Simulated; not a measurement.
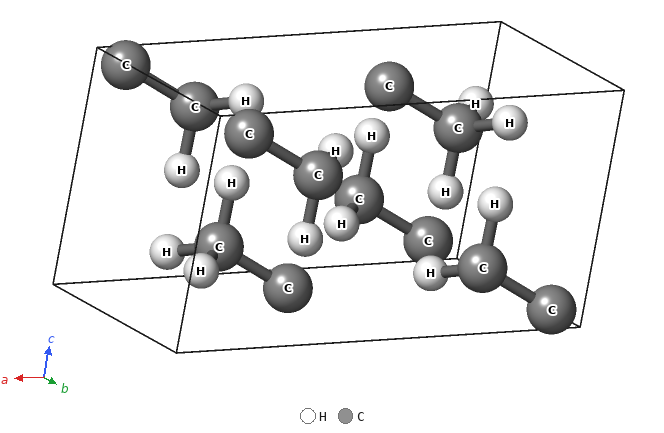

Shown here is a ball-and-stick view of the crystal, taken from a general direction. The parallelepiped is the conventional unit cell.

The bonds drawn are C–C up to 1.76 Å, C–H up to 1.37 Å (cut-off distances).

The composition is H3C2.

How many neighbours does H have, and of what kind?

Answer. One C.

How far does the bonding extend?

Answer. The bonds build separate H6C4 groups.

The model was built from a structure as deposited in the Crystallography Open Database. Earlier steps of the study may have refined or changed the cell and positions. It was the input of a calculation with the program.

Timing: the run behind this (10 atoms in its input) needed 34 s (wall time) on one thread of Arm Neoverse V2, with a peak memory of 0.6 GiB. The host was shared with other jobs. The program was a development build.
